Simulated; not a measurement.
# How Au expands on heating

Gold (Au) in the cubic space group Fm3̄m, a = 4.048 Å. Computed with LDA phonons in the quasi-harmonic approximation.

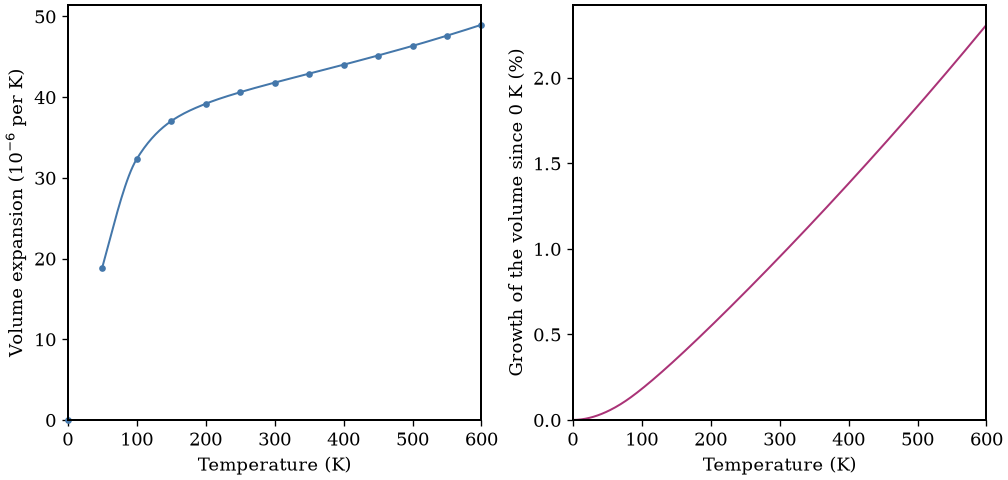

At 300 K the volume grows by 41.8 × 10⁻⁶ per kelvin, which is 13.9 × 10⁻⁶ for a length. From 0 to 600 K the volume grows by 2.31 % in all. These are quasi-harmonic values: phonons at several volumes, no other anharmonic effects.

Wall times in the study that this comes from, which may hold more runs than are used here (unnamed code, LDA, Au, 1 atom), all on 8 threads of Arm Neoverse V1, shared host:

| run | k-mesh | cutoff | q-mesh | wall time |
| --- | --- | --- | --- | --- |
| SCF | 8×8×8 | 420 eV | – | 0.87 s |
| cell relaxation | 18×18×18 | 420 eV | – | 2.4 s |
| cell relaxation | 20×20×20 | 420 eV | – | 2.3 s |
| DFPT phonons and thermal expansion | 20×20×20 | 487.2 eV | 2×2×2 | 3 min |
